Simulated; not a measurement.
# H₃S+ (triplet): trial inputs and their diagnosis at distance S1–H3 = 1.694 Å

2 inputs are run for H₃S+ (triplet) as typed; the log has to tell whether the result can be used and what must change.

The runs use an electronic-structure code, Gaussian basis; the settings change from run to run.

## 1. What is computed

The geometry derives from a PBE0/def2-TZVP stationary point (not a proven minimum). One bond is set to the value named and the two fragments are kept rigid.

4 atoms, charge 1, spin multiplicity 3.

Atoms are counted from 1 here; the program's logs count them from 0.

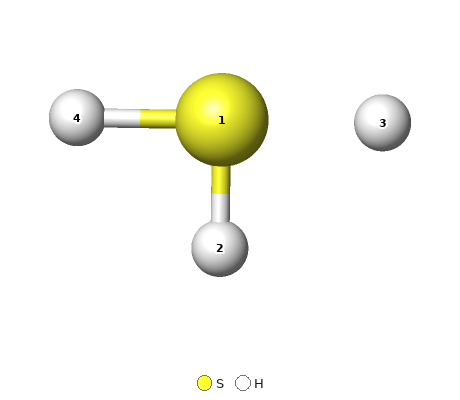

The geometry (sulfur yellow, hydrogen white); atoms are numbered from 1 in the order of the file.

## 2. Attempt 1

Input file in.yaml:

```yaml
crystal:
  periodic: [false, false, false]
  atoms:
    - {symbol: S, position_ang: [0.000000, -0.039110, -0.004995]}
    - {symbol: H, position_ang: [0.000000, 1.318370, -0.004995]}
    - {symbol: H, position_ang: [0.000000, -0.036981, 1.689004]}
    - {symbol: H, position_ang: [0.000000, -0.037199, -1.525122]}
basis:
  gaussian: {orbitals: cc-pVDZ}
total_charge: 1
magnetization: {spin_polarized: false, initial_magnetization: 2}
correlation: {method: sc_nevpt2, electrons: outside_noble_gas, active_space: {window: {electrons: 2, orbitals: 3}}}
accuracy: high
output: {forces: true}
```

Started as:

```
> dft run in.yaml --threads 1 --pin off --events-out ev --progress --plain --max-ram 2393MiB
```

What it wrote:

```text
Functional definition: HF
  name "HF"
  cite "Fock, Z. Phys. 61, 126 (1930) doi:10.1007/BF01340294"
  parent pbe
  exchange = exact_x
  correlation = 0
682 factors; integrals over basis functions are off by at most 3.8e-9 eV
mean field evaluation 1: about -10851.5848 eV, gradient 8.6e0 eV
mean field evaluation 2: about -10851.6049 eV, gradient 8.6e0 eV
mean field evaluation 4: about -10852.0755 eV, gradient 1.1e0 eV
mean field evaluation 8: about -10852.1275 eV, gradient 1.1e-1 eV
mean field evaluation 16: about -10852.1279 eV, gradient 1.5e-8 eV
mean field -10852.12787464 eV, -398.8083435567 hartree, gradient 1.5e-8 eV, S^2 2.000000; 0 other end points of the search recorded, 0 dependent functions left out
reference -10852.12787464 eV, -398.8083435567 hartree; 10, 8 occupied and 23, 25 virtual orbitals, 682 factors
state -10852.12787464 eV, -398.8083435567 hartree
state -10852.12787464 eV, -398.8083435567 hartree; corrected -10855.90181578 eV, -398.9470333354 hartree
WARN: 1 active orbitals are nearly empty or full. The corrections depend on them more than the energy does, and are more stable in an active space without them
the calculation of the forces begins
Error: an active orbital is full or empty, and SC-NEVPT2 has no forces then: leave it out of the active space
```

Run time: 1.6 s. Hardware: 1 thread of AMD EPYC, shared host.

What is wrong: The run stopped with an error. It says: «an active orbital is full or empty, and SC-NEVPT2 has no forces then: leave it out of the active space». Cure: drop the forces, or choose an active space whose orbitals are all partly filled.

## 3. Attempt 2

Input file in.yaml:

```yaml
crystal:
  periodic: [false, false, false]
  atoms:
    - {symbol: S, position_ang: [0.000000, -0.039110, -0.004995]}
    - {symbol: H, position_ang: [0.000000, 1.318370, -0.004995]}
    - {symbol: H, position_ang: [0.000000, -0.036981, 1.689004]}
    - {symbol: H, position_ang: [0.000000, -0.037199, -1.525122]}
basis:
  gaussian: {orbitals: def2-TZVP}
total_charge: 1
magnetization: {spin_polarized: true, initial_magnetization: 3}
hamiltonian: {xc: hf}
scf: {lower_state_search: off}
output: {forces: true, orbitals: {seedname: orbitals}}
```

The command is unchanged.

What it wrote:

```text
Error: a molecule whose nuclei and cores have a total charge of 19 cannot have a net charge of 1 together with 3 unpaired electrons
```

It took 0.06 s on 1 thread of AMD EPYC, shared host.

**Diagnosis.** The run was refused. The number of unpaired electrons doesn't fit the electron count. Fix: make charge and initial_magnetization agree.

## 4. How the runs ended

```
attempt                level                ended                                                                                                   cause    time
      1  NEVPT2(2,3)/cc-pVDZ  stopped by an error  an active orbital is full or empty, and SC-NEVPT2 has no forces then: leave it out of the active space   1.6 s
      2         HF/def2-TZVP              refused                                         the number of unpaired electrons doesn't fit the electron count  0.06 s
```

1 stopped by an error, 1 refused.
